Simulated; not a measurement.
# Pb on the Ac site in AcCl₃: how the atoms around it move

Pb on the Ac site in AcCl₃, a crystal with space group P6₃/m: neutral, in a supercell of 48 atoms whose total spin moment was set to 1 μB. The atoms were relaxed with r²SCAN.

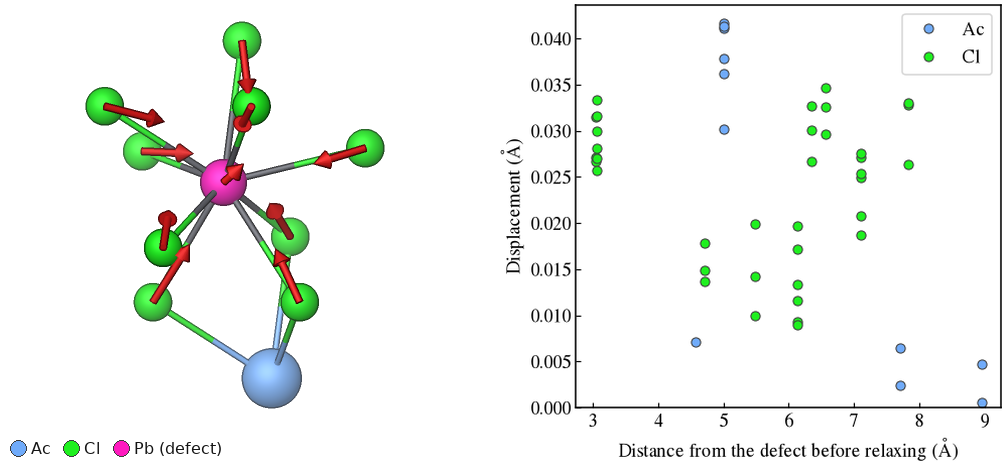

Left: the surroundings of the defect before relaxing, with arrows 45 times as long as the displacements. Right: how far each other atom moves.

The nearest neighbours of the Pb atom are nine Cl. Their distance from it shrinks from 3.05 to 3.02 Å on average. The largest displacement of another atom is 0.04 Å; beyond 4.6 Å, half the shortest distance between a defect and its periodic image, no atom moves by more than 0.05 Å.

Measured cost: 11 min on 4 threads of Arm Neoverse V1, shared host (relaxation of atoms, r2SCAN, spin-polarised, Ac11PbCl36, 48 atoms, k-mesh 1×1×1, cutoff 500 eV).
